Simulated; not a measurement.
**CdAu: single-point calculation**

System: CdAu (4 atoms in the cell).
Method: DFT, PBEsol, plane waves, PAW, no spin polarisation.

The structure derives from an entry of the Crystallography Open Database. Figures and captions count atoms from 1; the log counts them from 0 in places.

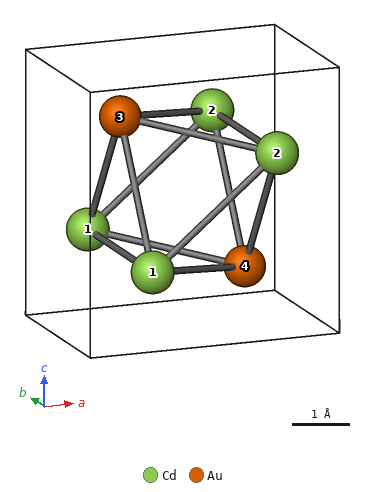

Figure 1. The structure as given in the input (ball-and-stick view of the cell of the calculation, seen slightly off an axis; atoms are numbered from 1 in the order of the input). An atom can appear more than once, as a periodic image.

## Key numbers

- outcome: converged
- space group (tolerance 0.01 Å): Pmma (51)
- electrons treated: 78
- free energy: −42383.0815 eV
- Fermi energy: 18.327 eV
- pressure: −0.35 GPa
- largest force (length of the vector): 0.003 eV/Å
- hardware: 4 threads of Arm Neoverse V1, 24 GiB of memory available, shared host
- wall time: 6.3 s (CPU time 24 s)
- peak memory: 0.62 GiB

## Remarks

Settings chosen away from the usual ones: scf.algorithm = "density_mixing", basis.ecutrho_ratio = 6. Spin–orbit coupling is left out, which matters for Au.

## The input
```yaml
crystal:
  lattice:
    - [4.7343470823, 0.0, 0.0]
    - [0.0, 3.1688889895, 0.0]
    - [0.0, 0.0, 4.8723821798]
  atoms:
    - { symbol: Cd, position: [0.25, 0.0, 0.2992256336] }
    - { symbol: Cd, position: [0.75, 0.0, 0.7007743664] }
    - { symbol: Au, position: [0.25, 0.5, 0.8049065034] }
    - { symbol: Au, position: [0.75, 0.5, 0.1950934966] }
basis:
  ecutwfc: 420
  ecutrho_ratio: 6
kpoints:
  mp_grid: { grid: [8, 10, 8] }
hamiltonian:
  xc: pbesol
scf:
  occupations: { method: gaussian, width: 0.05 }
  algorithm: density_mixing
output:
  forces: true
  stress: true
```

Launched with:
```bash
dft run input.yaml --threads 4 --pin off --max-ram 9216MiB --backend cpu --events-out ev --progress --plain --runs-dir out
```

## Log
```
Engine: dft, aarch64-unknown-linux-gnu
Pseudopotentials: kind: paw
Pseudopotential: Cd, paw, valence charge 20, recommended cutoff 420 eV (normal), Cd.paw
Pseudopotential: Au, paw, valence charge 19, recommended cutoff 420 eV (normal), Au.paw
Functional definition: PBEsol
  exchange = pbesol_x
  correlation = pbesol_c
Crystal: 4 atoms, lattice volume = 73.099 Å³
Basis set: ecut = 420 eV, 1437 PW (Γ), exchange–correlation on 80×54×80 points (8 copies of the dense FFT grid, shifted against one another)
Bands: 44, of which v1, the nominal top of the filled ones, is band 39 counted from 1 (38 counted from 0)
Symmetry: 8 space group operations
Space group: Pmma (ITA 51), of the structure as read, at distance tolerance 4.2e-5 Å
k-points: 150 of 640
Non-local potential: Cd, projectors of the file, l = 0: 3, l = 1: 2, l = 2: 2, l = 3: 1
Non-local potential: Au, projectors of the file, l = 0: 3, l = 1: 2, l = 2: 2, l = 3: 1
PAW form: soft (Blöchl's): semilocal exchange-correlation on the pseudo side does not see the compensation charge
PAW frozen core: Cd, regenerated for the run's functional, and the local potential with it (the file was generated under x = pbe(κ = 0.804, μ = 0.2195149727645171), c = pbe(β = 0.06672455060314922))
PAW frozen core: Au, regenerated for the run's functional, and the local potential with it (the file was generated under x = pbe(κ = 0.804, μ = 0.2195149727645171), c = pbe(β = 0.06672455060314922))
PAW one-centre angular grid: Cd, 590 points (default); XC on 64 Gauss nodes
PAW one-centre angular grid: Au, 590 points (default); XC on 64 Gauss nodes
Initial density: superposition of atomic densities (neutral atoms: chi_scale 0, normalization atom), corrected by the library's trained network
Initial wavefunctions: pseudopotential atomic-orbital guess
Functional: x = pbesol(κ = 0.804, μ = 0.12345679012345678), c = pbesol(β = 0.046)
SCF iter   1: F=—  HF=-42383.085305 eV  |F-HF|=—  |Δ(HF+E_count)|=         —  Δρ=5.54e-3  dr2=1.81e-2  ethr=1.77e-3  ⟨swp⟩=6.0  Hψ=21129  notcnv=0
preconditioner: auto → Kerker (q_TF=auto, 2.758 Å⁻¹)  [metal: Δε(μ)=0.007 eV  Ē_g=10.299 eV  σ=0.050 eV  W_gap=0.08  n_scr=30 (ndim 8)  ℏωp=29.5 eV  f_vac=0.000  D(μ)=1.46/eV (n_scr^D=8)]
SCF iter   2: F=—  HF=-42383.082246 eV  |F-HF|=—  |Δ(HF+E_count)|=   3.06e-3  Δρ=2.13e-3  dr2=2.52e-3  ethr=2.33e-5  ⟨swp⟩=2.3  Hψ=11147  notcnv=0
SCF iter   3: F=—  HF=-42383.081564 eV  |F-HF|=—  |Δ(HF+E_count)|=   6.82e-4  Δρ=6.07e-4  dr2=1.56e-4  ethr=3.23e-6  ⟨swp⟩=2.0  Hψ=9563  notcnv=0
SCF iter   4: F=—  HF=-42383.081558 eV  |F-HF|=—  |Δ(HF+E_count)|=   6.03e-6  Δρ=1.12e-4  dr2=8.16e-6  ethr=2.00e-7  ⟨swp⟩=2.0  Hψ=11993  notcnv=0
SCF iter   5: F=—  HF=-42383.081548 eV  |F-HF|=—  |Δ(HF+E_count)|=   9.89e-6  Δρ=3.45e-5  dr2=9.67e-7  ethr=1.05e-8  ⟨swp⟩=2.2  Hψ=10196  notcnv=0
SCF iter   6: F=—  HF=-42383.081548 eV  |F-HF|=—  |Δ(HF+E_count)|=   2.15e-7  Δρ=1.15e-5  dr2=1.04e-7  ethr=1.24e-9  ⟨swp⟩=2.9  Hψ=12328  notcnv=0
SCF iter   7: F=-42383.081548 eV  HF=-42383.081548 eV  |F-HF|=6.88e-9  |Δ(HF+E_count)|=   2.29e-8  Δρ=3.17e-6  dr2=1.03e-8  ethr=1.28e-10  ⟨swp⟩=4.0  Hψ=21018  notcnv=0
SCF 1 converged in 7 iterations: F = -42383.081548 eV  dr2 = 1.03e-8
  greatest PAW one-centre occupation: 1.001 electrons in one spin orbital (limit 2), on the Au atom at site 3 (counted from 0), in its partial waves of l = 0
SCF converged after 7 iterations
Free energy (F): -42383.081548 eV
Harris-Foulkes:  -42383.081548 eV  (|F-HF|=6.88e-9)
Internal energy: -42383.079691 eV  (E = F + TS)
E sigma→0 (E₀):  -42383.080619 eV
Entropy (-TS):   -0.001857 eV (-0.464 meV/atom)
Fermi energy:    18.327369 eV
--- Per-component energies (eV) ---
  E_band       = -1150.998426
  E_kinetic    = 2220.143595
  E_local      = -8916.019091  (includes V_loc(G=0)·N_el)
  E_nonlocal   = 225.084047
  E_hartree    = 4058.543262
  E_xc         = -806.169360
  E_vxc        = -994.089804  (∫ρ·V_xc dr)
  E_paw        = -27156.838412  (= ΣΔE_a)
  E_vpaw       = -1803.196808  (= ΣTr[D̂ρ^β])
  E_aug_tail   = 0.000422  (compensation charges beyond the density's cutoff)
  E_ewald      = -12009.127031
  E_core_change = 1.302878  (= ΣΔE_core)
  E_smearing   = -0.001857  (= −TS)
  E_closure    = 0.000000  (closes the sum)
  Σ components = -42383.081548   (vs F -42383.081548, Δ=0.00e0)
--- Forces (eV/Å), atoms counted from 1 ---
  atom   1  Cd     0.00000000     0.00000000    -0.00123047
  atom   2  Cd     0.00000000     0.00000000     0.00123047
  atom   3  Au     0.00000000     0.00000000    -0.00271345
  atom   4  Au     0.00000000     0.00000000     0.00271345
  max |Σ_I F_I| component: 0.00e0 eV/Å
--- Stress (GPa, compression-positive) ---
       -0.414946       0.000000       0.000000
        0.000000      -0.342743       0.000000
        0.000000       0.000000      -0.298965
  P = ⅓ Tr σ = -0.3522 GPa (-3.522 kbar)
```
